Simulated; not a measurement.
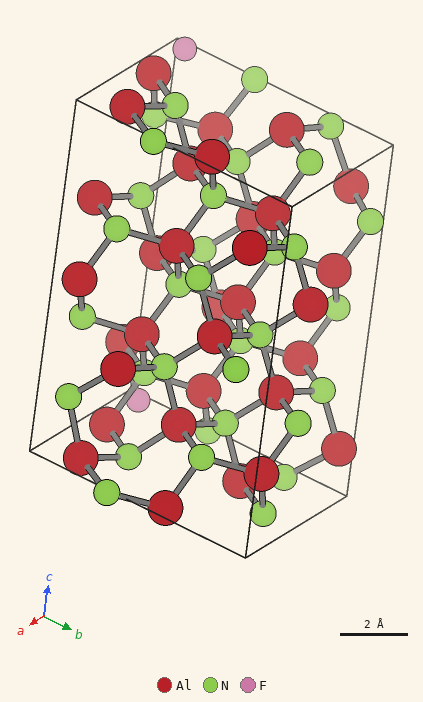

**Figure 1.** The structure (ball-and-stick view of the cell of the calculation, seen slightly off an axis). An atom can appear more than once, as a periodic image. Near neighbours in the periodic cell (some may lie outside the picture): Al has 1 F at 1.88 Å and 4 N at 1.90 to 2.02 Å; Al has 4 N at 1.84 to 1.92 Å; N has 4 Al at 1.84 to 2.02 Å; F has 3 Al at 1.88 Å.

**Al24N24F: single-point calculation (part 1 of 2)**

Al24N24F (defect cell, 49 atoms in the cell), computed with DFT PBE, scalar-relativistic, plane waves, PAW, spin-polarised.

The structure derives from an entry of the Crystallography Open Database.

### The input
```yaml
crystal:
  lattice:
    - [-4.6695, 2.695937, 4.981]
    - [4.6695, -2.695937, 4.981]
    - [4.6695, 8.087811, -4.981]
  atoms:
    - { symbol: Al, position: [0.1664236995, 0.0062131346, 0.1663594837] }
    - { symbol: Al, position: [0.6693567131, 0.4992817649, 0.168804676] }
    - { symbol: Al, position: [0.4996295784, 0.8356662225, 0.3334886213] }
    - { symbol: Al, position: [0.0025075661, 0.3384251676, 0.3372640109] }
    - { symbol: Al, position: [0.8360858273, 0.6718390527, 0.5021293764] }
    - { symbol: Al, position: [0.33415418, 0.1699369997, 0.4983249761] }
    - { symbol: Al, position: [0.1663283863, 0.5023914934, 0.6669636067] }
    - { symbol: Al, position: [0.6654559705, 0.0014090353, 0.6631578628] }
    - { symbol: Al, position: [0.5007978943, 0.3307139014, 0.8316668899] }
    - { symbol: Al, position: [7.23783e-05, 0.8399688776, 0.8341745774] }
    - { symbol: Al, position: [0.8360905543, 0.1602816958, 0.0002244762] }
    - { symbol: Al, position: [0.3372707686, 0.6643045161, 0.0002551906] }
    - { symbol: Al, position: [0.2564579265, 0.4208145483, 0.1686500262] }
    - { symbol: Al, position: [0.746825229, 0.9184214373, 0.1701755791] }
    - { symbol: Al, position: [0.5931834544, 0.2556057302, 0.3390587715] }
    - { symbol: Al, position: [0.0836209269, 0.7518692736, 0.3319239618] }
    - { symbol: Al, position: [0.9194607917, 0.0854446729, 0.500989994] }
    - { symbol: Al, position: [0.4187235049, 0.5846946978, 0.4994812393] }
    - { symbol: Al, position: [0.2543957967, 0.9166964733, 0.6613565572] }
    - { symbol: Al, position: [0.7519136538, 0.4201474027, 0.6685469445] }
    - { symbol: Al, position: [0.5767456933, 0.7483682151, 0.8303060729] }
    - { symbol: Al, position: [0.0881339986, 0.2523160437, 0.8318204257] }
    - { symbol: Al, position: [0.9082022372, 0.5861461624, 0.0002848273] }
    - { symbol: Al, position: [0.4210411723, 0.0866506074, 0.000158507] }
    - { symbol: "N", position: [0.3760455423, 0.2008703428, 0.1748421291], spin: 0.2 }
    - { symbol: "N", position: [0.855918281, 0.6930166559, 0.167844686] }
    - { symbol: "N", position: [0.6917072011, 0.026512862, 0.3375202547] }
    - { symbol: "N", position: [0.1930998577, 0.5269780167, 0.333049107] }
    - { symbol: "N", position: [0.0259054307, 0.8599342075, 0.4985717695] }
    - { symbol: "N", position: [0.5275709568, 0.361605356, 0.5019178515] }
    - { symbol: "N", position: [0.354400606, 0.6891568132, 0.662935059] }
    - { symbol: "N", position: [0.8602424333, 0.1941385503, 0.6674253747] }
    - { symbol: "N", position: [0.6883926512, 0.525452124, 0.8326748333] }
    - { symbol: "N", position: [0.201509889, 0.026222948, 0.8255051816], spin: 0.2 }
    - { symbol: "N", position: [0.0297694786, 0.371389725, 0.0002294352], spin: 0.1 }
    - { symbol: "N", position: [0.5243622605, 0.8585979809, 0.0002663132] }
    - { symbol: "N", position: [0.4463761687, 0.6104660307, 0.1679619697] }
    - { symbol: "N", position: [0.9347294243, 0.1119825626, 0.1775050453] }
    - { symbol: "N", position: [0.7803930173, 0.4477843658, 0.3377934823] }
    - { symbol: "N", position: [0.2742338762, 0.9435432733, 0.3320835646] }
    - { symbol: "N", position: [0.1099709746, 0.2774573445, 0.5021577405] }
    - { symbol: "N", position: [0.6080609328, 0.775526281, 0.4983052893] }
    - { symbol: "N", position: [0.4428410995, 0.110230282, 0.6626709022] }
    - { symbol: "N", position: [0.9424142198, 0.6117420107, 0.6684189533] }
    - { symbol: "N", position: [0.757357384, 0.9346750989, 0.8229938196] }
    - { symbol: "N", position: [0.2786712824, 0.4427783779, 0.8325163891] }
    - { symbol: "N", position: [0.109869201, 0.7607227223, 0.0002786899], spin: 0.11 }
    - { symbol: "N", position: [0.6137841587, 0.2768514667, 0.0002584058] }
    - { symbol: F, position: [0.0660702801, 0.0645050983, 1.00017759], spin: 0.2 }
magnetization:
  spin_polarized: true
basis:
  ecutwfc: 420
  fft_grid_basis: typed
kpoints:
  mp_grid: { grid: [2, 2, 2] }
hamiltonian:
  xc: pbe
  pseudopotentials: { kind: paw }
scf:
  occupations: { method: gaussian, width: 0.05 }
output:
  forces: true
  stress: false
  eigenvalues: true
  bader: true
  write_density: true
  volumetric_format: npy
  populations: true
```

Launch command:
```bash
dft run input.yaml --threads 4 --pin off --max-ram 10240MiB --backend cpu --events-out ev --progress --plain --runs-dir out
```

### Output
```
Engine: dft, aarch64-unknown-linux-gnu
Pseudopotentials: kind: paw
Pseudopotential: Al, paw, valence charge 3, recommended cutoff 420 eV (normal), Al.paw
Pseudopotential: N, paw, valence charge 5, recommended cutoff 420 eV (normal), N.paw
Pseudopotential: F, paw, valence charge 7, recommended cutoff 420 eV (normal), F.paw
Functional definition: PBE
  parameter kappa = 0.804
  parameter beta = 0.06672455060314922
  exchange = pbe_x(kappa = kappa, mu = beta*pi^2/3)
  correlation = pbe_c(beta = beta)
Crystal: 49 atoms, lattice volume = 501.634 Å³
Basis set: ecut = 420 eV, 9797 PW (Γ), exchange–correlation on 100×100×144 points (8 copies of the dense FFT grid, shifted against one another)
Bands: 149, of which v1, the nominal top of the filled ones, is band 100 counted from 1 (99 counted from 0)
Symmetry: 1 space group operations
Space group: P1 (ITA 1), of the structure as read, at distance tolerance 7.9e-5 Å
Magnetic group: BNS 1.1 (UNI 1), of the structure as read, at distance tolerance 7.9e-5 Å
k-points: 8
Non-local potential: Al, projectors of the file, l = 0: 2, l = 1: 2, l = 2: 1
Non-local potential: N, projectors of the file, l = 0: 2, l = 1: 2, l = 2: 1
Non-local potential: F, projectors of the file, l = 0: 2, l = 1: 2, l = 2: 1
PAW form: soft (Blöchl's): semilocal exchange-correlation on the pseudo side does not see the compensation charge
PAW one-centre angular grid: Al, 110 points (default); XC on 64 Gauss nodes
PAW one-centre angular grid: N, 110 points (default); XC on 64 Gauss nodes
PAW one-centre angular grid: F, 110 points (default); XC on 64 Gauss nodes
Initial density: superposition of atomic densities (chi_scale 0.1, normalization cell, long waves kept (reshape's long-wave potential 0.70 eV rms))
Starting moments: Σ|m| = 0.81 μB on 5 of 49 sites
Initial wavefunctions: pseudopotential atomic-orbital guess
Functional: x = pbe(κ = 0.804, μ = 0.2195149727645171), c = pbe(β = 0.06672455060314922)
SCF iter   1: F=—  HF=-23035.333210 eV  |F-HF|=—  |Δ(HF+E_count)|=         —  Δρ=9.10e-2 (↑8.57e-2 ↓9.10e-2)  dr2=2.05e2  dr2_m=1.53e-1  M=0.506 μB ∫|m|=0.602 μB  β_m=0.30  ethr=3.10e-3  ⟨swp⟩=5.9  Hψ=10093  notcnv=0  defer=258
preconditioner: auto → Resta (q_TF=auto, 2.339 Å⁻¹)  ε∞=3.7  [insulator: Δε(μ)=0.142 eV  Ē_g=14.225 eV  σ=0.050 eV  W_gap=0.95  n_scr=108 (ndim 8)  ℏωp=23.4 eV  f_vac=0.000  D(μ)=0.93/eV (n_scr^D=0)  ε∞_Penn≈3.7]
spin=Collinear: Resta preconditioning applied to the charge; magnetization (m = ρ↑ − ρ↓) channel mixes plain (no charge-response kernel on spin).
SCF iter   2: F=—  HF=-22995.126867 eV  |F-HF|=—  |Δ(HF+E_count)|=    4.02e1  Δρ=3.73e-2 (↑3.50e-2 ↓3.73e-2)  dr2=3.33e1  dr2_m=8.93e-2  M=0.000 μB ∫|m|=0.157 μB  β_m=0.30  ethr=3.10e-3  ⟨swp⟩=4.0  Hψ=6264  notcnv=0  defer=674
SCF iter   3: F=—  HF=-22987.308099 eV  |F-HF|=—  |Δ(HF+E_count)|=    7.82e0  Δρ=1.98e-2 (↑1.89e-2 ↓1.98e-2)  dr2=6.53e0  dr2_m=4.19e-2  M=0.047 μB ∫|m|=0.162 μB  β_m=0.30  ethr=3.10e-3  ⟨swp⟩=2.7  Hψ=4505  notcnv=0  defer=672
SCF iter   4: F=—  HF=-22986.174295 eV  |F-HF|=—  |Δ(HF+E_count)|=    1.13e0  Δρ=1.31e-2 (↑1.31e-2 ↓1.29e-2)  dr2=1.85e0  dr2_m=1.84e-2  M=0.290 μB ∫|m|=0.333 μB  β_m=0.30  ethr=3.10e-3  ⟨swp⟩=3.8  Hψ=4508  notcnv=0  defer=652
SCF iter   5: F=—  HF=-22986.259011 eV  |F-HF|=—  |Δ(HF+E_count)|=   8.47e-2  Δρ=8.74e-3 (↑8.74e-3 ↓7.05e-3)  dr2=1.71e0  dr2_m=2.14e-2  M=0.000 μB ∫|m|=0.095 μB  β_m=0.30  ethr=9.32e-4  ⟨swp⟩=2.4  Hψ=4303  notcnv=0  defer=654
SCF iter   6: F=—  HF=-22986.071096 eV  |F-HF|=—  |Δ(HF+E_count)|=   1.88e-1  Δρ=5.22e-3 (↑5.22e-3 ↓4.14e-3)  dr2=5.61e-1  dr2_m=1.05e-2  M=0.010 μB ∫|m|=0.095 μB  β_m=0.30  ethr=8.59e-4  ⟨swp⟩=1.6  Hψ=1754  notcnv=0  defer=654
SCF iter   7: F=—  HF=-22986.070728 eV  |F-HF|=—  |Δ(HF+E_count)|=   3.67e-4  Δρ=4.10e-3 (↑4.10e-3 ↓4.06e-3)  dr2=6.48e-1  dr2_m=3.99e-3  M=0.127 μB ∫|m|=0.159 μB  β_m=0.30  ethr=2.82e-4  ⟨swp⟩=2.9  Hψ=3150  notcnv=0  defer=654
SCF iter   8: F=—  HF=-22986.043516 eV  |F-HF|=—  |Δ(HF+E_count)|=   2.72e-2  Δρ=2.64e-3 (↑2.64e-3 ↓1.34e-3)  dr2=1.27e-1  dr2_m=4.63e-3  M=0.206 μB ∫|m|=0.231 μB  β_m=0.30  ethr=2.82e-4  ⟨swp⟩=1.0  Hψ=1730  notcnv=0  defer=654
SCF iter   9: F=—  HF=-22986.044083 eV  |F-HF|=—  |Δ(HF+E_count)|=   5.67e-4  Δρ=1.48e-3 (↑1.31e-3 ↓1.48e-3)  dr2=5.45e-2  dr2_m=1.60e-3  M=0.119 μB ∫|m|=0.165 μB  β_m=0.30  ethr=6.37e-5  ⟨swp⟩=2.1  Hψ=2052  notcnv=0  defer=654
SCF iter  10: F=—  HF=-22986.043026 eV  |F-HF|=—  |Δ(HF+E_count)|=   1.06e-3  Δρ=1.09e-3 (↑5.55e-4 ↓1.09e-3)  dr2=1.78e-2  dr2_m=1.41e-3  M=0.155 μB ∫|m|=0.194 μB  β_m=0.30  ethr=2.74e-5  ⟨swp⟩=1.4  Hψ=2759  notcnv=0  defer=654
SCF iter  11: F=—  HF=-22986.042584 eV  |F-HF|=—  |Δ(HF+E_count)|=   4.41e-4  Δρ=7.99e-4 (↑6.19e-4 ↓7.99e-4)  dr2=4.90e-4  dr2_m=2.29e-3  M=0.204 μB ∫|m|=0.238 μB  β_m=0.30  ethr=8.96e-6  ⟨swp⟩=1.0  Hψ=1730  notcnv=0  defer=654
SCF iter  12: F=—  HF=-22986.043584 eV  |F-HF|=—  |Δ(HF+E_count)|=   9.99e-4  Δρ=9.48e-4 (↑9.48e-4 ↓6.55e-4)  dr2=1.11e-3  dr2_m=2.91e-3  M=0.238 μB ∫|m|=0.274 μB  β_m=0.30  ethr=2.46e-7  ⟨swp⟩=2.2  Hψ=3175  notcnv=0  defer=654
SCF iter  13: F=—  HF=-22986.044496 eV  |F-HF|=—  |Δ(HF+E_count)|=   9.13e-4  Δρ=7.75e-4 (↑7.75e-4 ↓6.67e-4)  dr2=1.54e-4  dr2_m=2.38e-3  M=0.250 μB ∫|m|=0.292 μB  β_m=0.30  ethr=2.46e-7  ⟨swp⟩=2.0  Hψ=3203  notcnv=0  defer=654
SCF iter  14: F=—  HF=-22986.045340 eV  |F-HF|=—  |Δ(HF+E_count)|=   8.44e-4  Δρ=6.95e-4 (↑5.00e-4 ↓6.95e-4)  dr2=4.71e-4  dr2_m=1.63e-3  M=0.253 μB ∫|m|=0.302 μB  β_m=0.30  ethr=7.73e-8  ⟨swp⟩=2.0  Hψ=3326  notcnv=0  defer=654
Mixer restart at iter 14: flushing history
spin-set hold released at iteration 14 (site moments contracting): the magnetisation degrees of freedom join the quasi-Newton model from the next iteration; the mixer history was flushed
SCF iter  15: F=—  HF=-22986.046014 eV  |F-HF|=—  |Δ(HF+E_count)|=   6.74e-4  Δρ=8.14e-4 (↑8.14e-4 ↓5.29e-4)  dr2=9.08e-4  dr2_m=2.05e-3  M=0.281 μB ∫|m|=0.332 μB  β_m=0.65  ethr=7.73e-8  ⟨swp⟩=2.0  Hψ=3295  notcnv=0  defer=654
SCF iter  16: F=—  HF=-22986.047400 eV  |F-HF|=—  |Δ(HF+E_count)|=   1.39e-3  Δρ=6.13e-4 (↑1.80e-4 ↓6.13e-4)  dr2=2.03e-3  dr2_m=6.40e-4  M=0.280 μB ∫|m|=0.346 μB  β_m=0.24  ethr=7.73e-8  ⟨swp⟩=2.5  Hψ=3706  notcnv=0  defer=654
SCF iter  17: F=—  HF=-22986.048216 eV  |F-HF|=—  |Δ(HF+E_count)|=   8.16e-4  Δρ=3.06e-4 (↑3.06e-4 ↓2.74e-4)  dr2=4.48e-5  dr2_m=3.72e-4  M=0.315 μB ∫|m|=0.393 μB  β_m=0.54  ethr=7.73e-8  ⟨swp⟩=2.4  Hψ=3341  notcnv=0  defer=654
SCF iter  18: F=—  HF=-22986.048993 eV  |F-HF|=—  |Δ(HF+E_count)|=   7.77e-4  Δρ=8.76e-5 (↑7.14e-5 ↓8.76e-5)  dr2=1.23e-5  dr2_m=2.58e-5  M=0.337 μB ∫|m|=0.436 μB  β_m=0.58  ethr=2.25e-8  ⟨swp⟩=3.0  Hψ=4656  notcnv=0  defer=654
SCF iter  19: F=—  HF=-22986.048936 eV  |F-HF|=—  |Δ(HF+E_count)|=   5.76e-5  Δρ=3.05e-5 (↑2.84e-5 ↓3.05e-5)  dr2=2.17e-6  dr2_m=3.50e-6  M=0.331 μB ∫|m|=0.426 μB  β_m=0.69  ethr=6.18e-9  ⟨swp⟩=2.8  Hψ=3748  notcnv=0  defer=654
SCF iter  20: F=—  HF=-22986.048938 eV  |F-HF|=—  |Δ(HF+E_count)|=   2.27e-6  Δρ=1.37e-5 (↑1.07e-5 ↓1.37e-5)  dr2=8.82e-7  dr2_m=5.16e-7  M=0.331 μB ∫|m|=0.427 μB  β_m=0.64  ethr=1.09e-9  ⟨swp⟩=2.0  Hψ=3362  notcnv=0  defer=654
SCF iter  21: F=—  HF=-22986.048938 eV  |F-HF|=—  |Δ(HF+E_count)|=   2.72e-7  Δρ=5.17e-6 (↑5.17e-6 ↓2.86e-6)  dr2=8.50e-8  dr2_m=6.28e-8  M=0.332 μB ∫|m|=0.428 μB  β_m=0.78  ethr=5.03e-11  ⟨swp⟩=16.8  Hψ=17016  notcnv=0
SCF iter  22: F=—  HF=-22986.048938 eV  |F-HF|=—  |Δ(HF+E_count)|=   5.92e-8  Δρ=9.89e-7 (↑7.85e-7 ↓9.89e-7)  dr2=1.08e-8  dr2_m=1.36e-9  M=0.332 μB ∫|m|=0.428 μB  β_m=0.69  ethr=4.27e-11  ⟨swp⟩=3.0  Hψ=5606  notcnv=0
SCF iter  23: F=—  HF=-22986.048938 eV  |F-HF|=—  |Δ(HF+E_count)|=   4.49e-9  Δρ=9.84e-7 (↑9.84e-7 ↓9.32e-7)  dr2=1.20e-9  dr2_m=4.01e-9  M=0.332 μB ∫|m|=0.428 μB  β_m=0.66  ethr=5.44e-12  ⟨swp⟩=3.0  Hψ=4620  notcnv=0
SCF iter  24: F=-22986.048938 eV  HF=-22986.048938 eV  |F-HF|=6.55e-11  |Δ(HF+E_count)|=   3.96e-9  Δρ=1.64e-7 (↑1.64e-7 ↓1.31e-7)  dr2=2.93e-11  dr2_m=8.53e-11  M=0.332 μB ∫|m|=0.428 μB  ethr=1.00e-12  ⟨swp⟩=3.0  Hψ=4849  notcnv=0
SCF 1 converged in 24 iterations: F = -22986.048938 eV  dr2 = 2.93e-11
  greatest PAW one-centre occupation: 0.940 electrons in one spin orbital (limit 2), on the F atom at site 48 (counted from 0), in its partial waves of l = 0
```

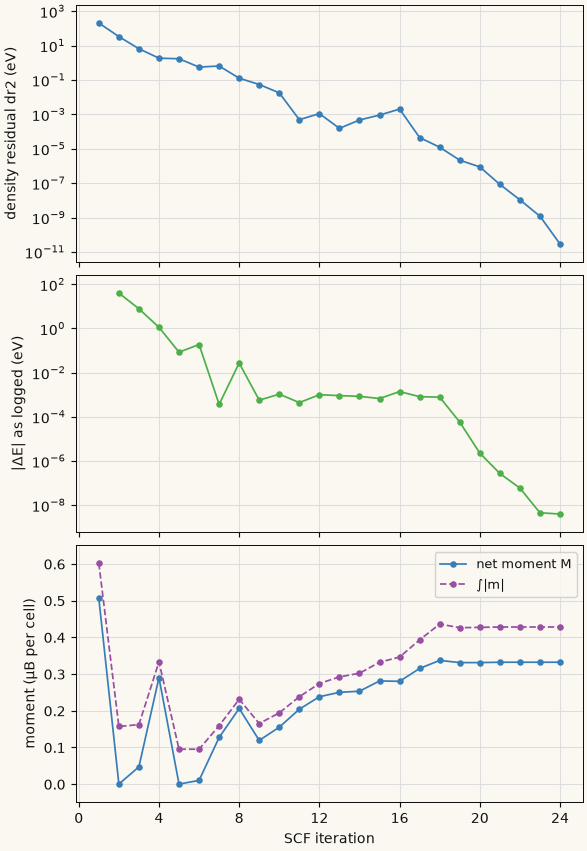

**Figure 2.** Convergence of the self-consistent field: density residual dr2, size of the energy change and magnetic moment against the SCF iteration. The residual falls unevenly and jumps up by a factor of two or more 3 times on the way down. The net moment goes from 0.5 to 0.3 μB per cell.

```
SCF converged after 24 iterations
Magnetization: 0.3319 μB (99.6659 up, 99.3341 down)
Absolute magnetization: 0.4302 μB (∫|ρ↑−ρ↓|, with the PAW one-centre terms)
Spin contamination: 0.0356 ħ² per cell (⟨S²⟩ above its minimum at these occupations)
Per-site moments (μB) at R_I (Å): [(0.00045506678554334734, 0.7741985265796538), (1.4641337338292566e-5, 0.7774160227303427), (4.3712217519830076e-6, 0.7752599369101912), (5.451054078076106e-5, 0.7613368802567987), (1.3027935947654173e-5, 0.7728130622617968), (1.2850867330847004e-5, 0.772850017465442), (4.407623977523663e-6, 0.7752066270985188), (5.470466387891012e-5, 0.7617008175005078), (1.4318472377345868e-5, 0.7774467474631822), (0.0004536629350418926, 0.7737988339314438), (0.0010971990154325728, 0.7752619231365516), (0.0008921970706617282, 0.7688800157899799), (-0.00022916036321686873, 0.7782493760296042), (6.9820297880922405e-6, 0.7693441772289502), (-2.9087002438295345e-5, 0.7613177385870477), (-1.613536271589228e-5, 0.7771088558782477), (-1.9244843767457918e-6, 0.7756643869481261), (-2.03495680622972e-6, 0.7756414129236221), (-2.9121502125218173e-5, 0.7610217628121473), (-1.6344935365887302e-5, 0.7771474399691063), (6.639814774763177e-6, 0.7695381239159681), (-0.00022999920338506993, 0.7784972690063868), (0.0021404750970405017, 0.7719139769581561), (2.4618096872452155e-5, 0.7803835618676516), (0.0001078086316178229, 0.7613177385870477), (2.2115169182144406e-5, 0.7719139769581561), (0.0002010947247981903, 0.775420917624083), (-1.0778589825112909e-5, 0.7782493760296042), (0.0013420384610276555, 0.7761825450416796), (0.0013390263287007128, 0.7762816896564512), (0.00019971708809282798, 0.7753294814870989), (-1.1630522897254335e-5, 0.7784972690063868), (1.9690621855117113e-5, 0.7719865963732541), (4.7192833727580035e-5, 0.7610217628121473), (0.09784144857680857, 0.7721220727522157), (-0.0023084486357656028, 0.7803835618676516), (0.0012879887684710994, 0.775959076166881), (0.0011607653142426957, 0.7613368802567987), (0.000514753733644289, 0.7728130622617968), (0.00016006341010812482, 0.7787140018061917), (0.001447942217040243, 0.7752066270985188), (0.0014485071984038232, 0.7752599369101912), (0.0005028980646495893, 0.772850017465442), (0.00015521925848687527, 0.7786387613363625), (0.0011361318535987412, 0.7617008175005078), (0.0012670387813942833, 0.7760114698520827), (0.11270931482889611, 0.7688800157899799), (-0.0026528380602618457, 0.7809561009919233), (0.04584434848140174, 0.7737988339314438)]
Free energy (F): -22986.048938 eV
Harris-Foulkes:  -22986.048938 eV  (|F-HF|=6.55e-11)
Internal energy: -22986.041427 eV  (E = F + TS)
E sigma→0 (E₀):  -22986.045182 eV
Entropy (-TS):   -0.007511 eV (-0.153 meV/atom)
Fermi energy:    7.203362 eV
--- Per-component energies (eV) ---
  E_band       = 366.538689
  E_kinetic    = 4047.227917
  E_local      = -6135.165007  (includes V_loc(G=0)·N_el)
  E_nonlocal   = 1406.723819
  E_hartree    = 2185.858457
  E_xc         = -2527.173438
  E_vxc        = -2697.928256  (∫ρ·V_xc dr)
  E_paw        = -14485.810831  (= ΣΔE_a)
  E_vpaw       = -626.041147  (= ΣTr[D̂ρ^β])
  E_aug_tail   = 0.004458  (compensation charges beyond the density's cutoff)
  E_ewald      = -7477.706801
  E_smearing   = -0.007511  (= −TS)
  E_closure    = 0.000000  (closes the sum)
  Σ components = -22986.048938   (vs F -22986.048938, Δ=0.00e0)
```

Cost: the run behind this (49 atoms in its input) took 3.7 min on 4 threads of Arm Neoverse V1, with a peak memory of 2.3 GiB. The host was shared with other jobs. The program was a development build.
